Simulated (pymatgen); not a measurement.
# Powder pattern of CeAl₄RhSi₂

CeAl₄RhSi₂ in the tetragonal space group P4/mmm, a = 4.245 Å and c = 7.907 Å (computed by DFT). This is a computed pattern, not a measured one: kinematic neutron intensities for neutrons of 1.594 Å from 0° to 70°, with B factors of 1.1 to 1.9 Å², nuclear scattering alone. Lines under 0.5 % of the strongest are left out.

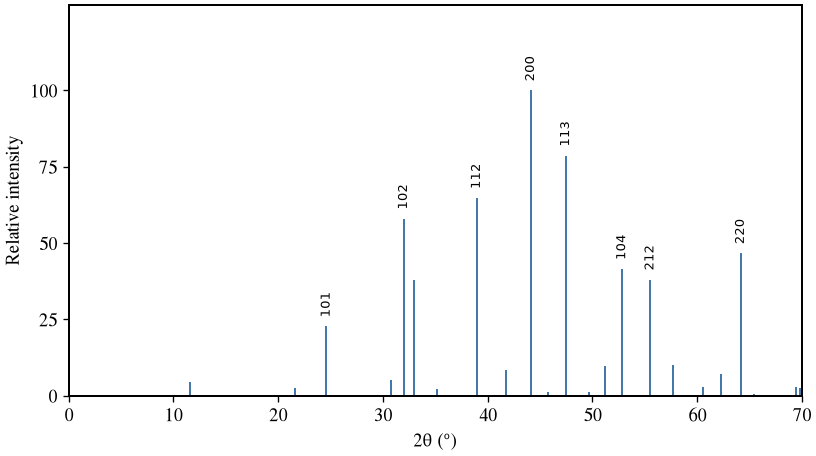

The highest line, (200), stands at 2θ = 44.11° (d = 2.123 Å). The next strongest, (113) at 47.46°, reaches 79 % of it. The first line, (001) at 11.57°, comes from the widest-spaced planes that reflect noticeably, 7.907 Å apart.

Measured cost: 1.9 s on 1 thread of AMD EPYC 7R43 (Zen 3), shared host (pymatgen, neutron powder pattern, CeAl4Si2Rh).
